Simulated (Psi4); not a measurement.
# BLYP/def2-SVP run of C4H5N (pyrrole)

Aim: the vertical ionisation energy of C4H5N (pyrrole) at BLYP/def2-SVP, from 2 runs. 

The calculation is run with Psi4 1.11.

**Measured values to compare with.**

NIST CCCBDB quotes, for the gas: dipole moment 1.84 D.

How close the calculation comes is told at the end.

### 1 Starting point

The species is C4H5N (10 atoms), typed as a singlet with charge 0. SMILES: `c1cc[nH]c1`. The coordinates come from a PBE0-D4/def2-TZVP relaxation.

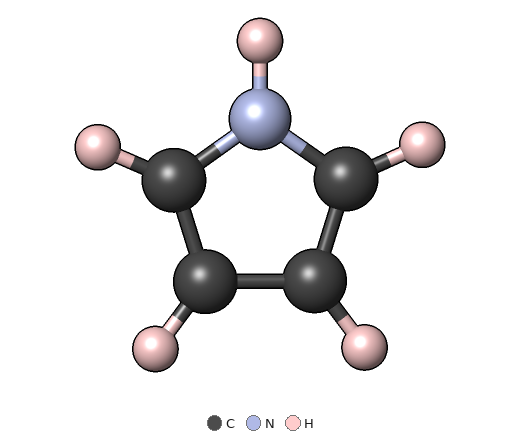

The structure, seen from a chosen angle (carbon dark grey, nitrogen light blue, hydrogen pink).

### 2 Energy and gradient at BLYP/def2-SVP

c4h5n.py reads:

```python
import psi4

psi4.set_memory(1600000000)
psi4.set_num_threads(1)
psi4.core.set_output_file('run.log', False)

molecule = psi4.geometry("""
C      0.384600     0.594100    -0.956400
C      0.750200    -0.724400    -0.589800
C      0.090300    -1.022300     0.574600
N     -0.655400     0.066100     0.918400
C     -0.486100     1.056300    -0.003400
H      0.721300     1.143400    -1.821400
H      1.421500    -1.381800    -1.119400
H      0.092400    -1.914300     1.179700
H     -1.241900     0.129000     1.729700
H     -0.993800     2.002600     0.090700
symmetry c1
""")

psi4.set_options({
    'basis': 'def2-SVP',
    'reference': 'rks',
    'puream': True,
    'e_convergence': 1e-09,
    'd_convergence': 1e-08,
    'scf_type': 'pk',
    'dft_radial_points': 99,
    'dft_spherical_points': 590,
})

e_tot, wfn = psi4.gradient('BLYP', return_wfn=True)
print('gradient / Eh bohr^-1')
print(e_tot.np.round(6))
print(f'energy = {wfn.energy():.10f} Eh')
```

Launch:

```bash
$ python c4h5n.py
```

run.log:

```text
gradient() will perform analytic gradient computation.

   => Loading Basis Set <=

    Name: DEF2-SVP
    Role: ORBITAL
    Keyword: BASIS

         ---------------------------------------------------------
                                   SCF
                              RKS Reference
                        1 Threads,   1525 MiB Core
         ---------------------------------------------------------

  ==> Geometry <==

    Molecular point group: c1
    Full point group: C1

    Geometry (in Angstrom), charge = 0, multiplicity = 1:

       Center              X                  Y                   Z               Mass
    ------------   -----------------  -----------------  -----------------  -----------------
         C            0.389225722588     0.597847817339    -0.974600285869    12.000000000000
         C            0.754825722588    -0.720652182661    -0.608000285869    12.000000000000
         C            0.094925722588    -1.018552182661     0.556399714131    12.000000000000
[... 6 lines of this table left out ...]
         H           -0.989174277412     2.006347817339     0.072499714131     1.007825032230

  Running in c1 symmetry.

[... 126 lines left out ...]
   @RKS iter SAD:  -209.78236453154656   -2.09782e+02   0.00000e+00
[... 2 lines left out ...]
   @RKS iter   3:  -209.91516700755676   -1.26513e+00   1.39771e-03 DIIS/ADIIS
[... 2 lines left out ...]
   @RKS iter   6:  -209.92489015380346   -3.26463e-04   1.52571e-04 DIIS/ADIIS
[... 2 lines left out ...]
   @RKS iter   9:  -209.92498152021994   -3.49053e-09   1.27603e-07 DIIS
[... 2 lines left out ...]
  Energy and wave function converged.
[... 36 lines left out ...]
    Nuclear Repulsion Energy =            161.7348640635506456
[... 2 lines left out ...]
    DFT Exchange-Correlation Energy =     -30.4026651311095257
[... 2 lines left out ...]
    Total Energy =                       -209.9249815202981040
[... 16 lines left out ...]
 Dipole Z            :          0.6764029           -0.0323338            0.6440691
[... 46 lines left out ...]
  ==> DFT Potential <==

   => LibXC <=

    Version 7.1.2

   => Composite Functional: BLYP <=

    BLYP GGA Exchange-Correlation Functional

    Deriv               =              1
    GGA                 =           TRUE
    Meta                =          FALSE

    Exchange Hybrid     =          FALSE
    MP2 Hybrid          =          FALSE

   => Exchange Functionals <=

    1.0000     XC_GGA_X_B88

   => Correlation Functionals <=

    1.0000     XC_GGA_C_LYP

   => LibXC Density Thresholds  <==

    XC_GGA_C_LYP:  1.00E-14
    XC_GGA_X_B88:  1.00E-15

   => Molecular Quadrature <=

    Radial Scheme          =       TREUTLER
    Pruning Scheme         =           NONE
    Nuclear Scheme         =       TREUTLER

    Blocking Scheme        =         OCTREE
    BS radius alpha        =              1
    Pruning alpha          =              1
    Radial Points          =             99
    Spherical Points       =            590
    Total Points           =         546229
    Total Blocks           =           3893
    Max Points             =            256
    Max Functions          =             95
    Weights Tolerance      =       1.00E-15

  -Total Gradient:
     Atom            X                  Y                   Z
    ------   -----------------  -----------------  -----------------
       1       -0.007036553456    -0.001850438138     0.011513434934
       2       -0.008518992516     0.003507241328     0.010008446651
       3        0.000029300898     0.011632686263    -0.007953937377
[... 6 lines of this table left out ...]
      10        0.005609944582    -0.010467950514    -0.001033969506

	total time  =          5 seconds =       0.08 minutes
```

Standard output:

```text
gradient / Eh bohr^-1
[[-7.0370e-03 -1.8500e-03  1.1513e-02]
 [-8.5190e-03  3.5070e-03  1.0008e-02]
 [ 2.9000e-05  1.1633e-02 -7.9540e-03]
 [ 6.0140e-03 -6.3600e-04 -8.3390e-03]
 [ 6.7460e-03 -1.2440e-02 -1.3360e-03]
 [-3.8050e-03 -5.9190e-03  9.5780e-03]
 [-7.4270e-03  7.1380e-03  5.9450e-03]
 [-2.4000e-05  9.9430e-03 -6.7480e-03]
 [ 8.4120e-03 -9.0900e-04 -1.1634e-02]
 [ 5.6100e-03 -1.0468e-02 -1.0340e-03]]
energy = -209.9249815203 Eh
```

Wall time 26 s (1 thread of Intel Xeon Platinum 8488C (Sapphire Rapids), shared host); peak memory 0.84 GiB.

### 3 The doublet cation: the energy at UBLYP/def2-SVP

c4h5n.inp reads:

```
memory 1600 mb

molecule {
  1 2
  C      0.384600     0.594100    -0.956400
  C      0.750200    -0.724400    -0.589800
  C      0.090300    -1.022300     0.574600
  N     -0.655400     0.066100     0.918400
  C     -0.486100     1.056300    -0.003400
  H      0.721300     1.143400    -1.821400
  H      1.421500    -1.381800    -1.119400
  H      0.092400    -1.914300     1.179700
  H     -1.241900     0.129000     1.729700
  H     -0.993800     2.002600     0.090700
  symmetry c1
}

set {
  basis                def2-SVP
  reference            uks
  puream               true
  e_convergence        1e-09
  d_convergence        1e-08
  scf_type             pk
  dft_radial_points    99
  dft_spherical_points 590
  maxiter              200
}

e_tot = energy("blyp")
print_variables()
```

Launch:

```bash
$ psi4 -n 1 c4h5n.inp c4h5n.out
```

c4h5n.out:

```text
Psi4 1.11 release

   => Loading Basis Set <=

    Name: DEF2-SVP
    Role: ORBITAL
    Keyword: BASIS

         ---------------------------------------------------------
                                   SCF
                              UKS Reference
                        1 Threads,   1525 MiB Core
         ---------------------------------------------------------

  ==> Geometry <==

    Molecular point group: c1
    Full point group: C1

    Geometry (in Angstrom), charge = 1, multiplicity = 2:

       Center              X                  Y                   Z               Mass
    ------------   -----------------  -----------------  -----------------  -----------------
         C            0.389225722588     0.597847817339    -0.974600285869    12.000000000000
         C            0.754825722588    -0.720652182661    -0.608000285869    12.000000000000
         C            0.094925722588    -1.018552182661     0.556399714131    12.000000000000
[... 6 lines of this table left out ...]
         H           -0.989174277412     2.006347817339     0.072499714131     1.007825032230

  Running in c1 symmetry.

  Rotational constants: A =      0.30879  B =      0.30400  C =      0.15319 [cm^-1]
  Rotational constants: A =   9257.33712  B =   9113.56716  C =   4592.44479 [MHz]
  Nuclear repulsion =  161.734864063550646

[... 122 lines left out ...]
   @UKS iter SAD:  -209.78236453154656   -2.09782e+02   0.00000e+00
[... 3 lines left out ...]
   @UKS iter   4:  -209.62676316355927   -3.90349e-02   6.54258e-04 DIIS/ADIIS
[... 3 lines left out ...]
   @UKS iter   8:  -209.62893894236549   -5.73790e-06   4.37977e-06 DIIS
[... 3 lines left out ...]
   @UKS iter  12:  -209.62893908897155   -3.04158e-09   1.42273e-07 DIIS
[... 11 lines left out ...]
   @Spin Contamination Metric:   5.507863392E-03
[... 3 lines left out ...]
   @S   Observed:                5.000000000E-01
[... 50 lines left out ...]
    One-Electron Energy =                -593.2128036974164615
[... 3 lines left out ...]
    VV10 Nonlocal Energy =                  0.0000000000000000
[... 26 lines left out ...]
 Dipole Z            :          0.5738933           -0.0323338            0.5415595
[... 2 lines left out ...]
 ------------------------------------------------------------------------------------

	total time  =         34 seconds =       0.57 minutes

  Variable Map:
  ----------------------------------------------------------------------------
  "CURRENT ENERGY"              =>    -209.628939089074
  "CURRENT REFERENCE ENERGY"    =>    -209.628939089074
  "DD SOLVATION ENERGY"         =>       0.000000000000
  "DFT FUNCTIONAL TOTAL ENERGY" =>    -209.628939089074
  "DFT TOTAL ENERGY"            =>    -209.628939089074
  "DFT VV10 ENERGY"             =>       0.000000000000
  "DFT XC ENERGY"               =>     -30.110092596360
  "GRID ELECTRONS ALPHA"        =>      17.999999898115
  "GRID ELECTRONS BETA"         =>      16.999999772934
  "GRID ELECTRONS TOTAL"        =>      34.999999671050
  "NUCLEAR REPULSION ENERGY"    =>     161.734864063551
  "ONE-ELECTRON ENERGY"         =>    -593.212803697416
  "PCM POLARIZATION ENERGY"     =>       0.000000000000
  "PE ENERGY"                   =>       0.000000000000
  "SCF ITERATION ENERGY"        =>    -209.628939089074
  "SCF ITERATIONS"              =>      14.000000000000
  "SCF TOTAL ENERGY"            =>    -209.628939089074
  "TWO-ELECTRON ENERGY"         =>     251.959093141151
  "XC GRID RADIAL POINTS"       =>      99.000000000000
  "XC GRID SPHERICAL POINTS"    =>     590.000000000000
  "XC GRID TOTAL POINTS"        =>  546229.000000000000

  Array Variable Map:
  ----------------------------------------------------------------------------
  "CURRENT DIPOLE"              =>      -0.391539986499 ... 0.541559502477 1 by 3
  "SCF DIPOLE"                  =>      -0.391539986499 ... 0.541559502477 1 by 3
  "SCF TOTAL ENERGIES"          =>    -209.782364531547 ... -209.628939089074 1 by 15

    Psi4 run time: 0:00:33.75
```

Run time: 35 s. Hardware: 1 thread of Intel Xeon Platinum 8488C (Sapphire Rapids), shared host; peak memory 0.84 GiB.

### 4 Results

At BLYP/def2-SVP:

```
                                          quantity          value
                       singlet C4H5N: total energy  -209.92498 Eh
                      singlet C4H5N: dipole moment         2.02 D
                        singlet C4H5N: HOMO energy       -4.74 eV
                        singlet C4H5N: LUMO energy        0.54 eV
                      singlet C4H5N: HOMO–LUMO gap        5.28 eV
           singlet C4H5N: largest force on an atom     0.740 eV/Å
                      doublet cation: total energy  -209.62894 Eh
doublet cation: HOMO energy (highest over α and β)      -12.23 eV
 doublet cation: LUMO energy (lowest over α and β)      -11.37 eV
                              doublet cation: ⟨S²⟩          0.756
vertical ionisation energy (to the doublet cation)       8.056 eV
```

What this shows: Removing an electron at fixed nuclei costs 8.06 eV (186 kcal/mol). The largest force (singlet C4H5N) is 0.74 eV/Å: the shape isn't a stationary point for this species at this level. The negative HOMO energy of the first species, 4.74 eV, lies 3.32 eV below that difference. At BLYP/def2-SVP: Experiment gives 1.84 D for the dipole moment (NIST CCCBDB), so the computed value is 0.18 D (10 %) too high.
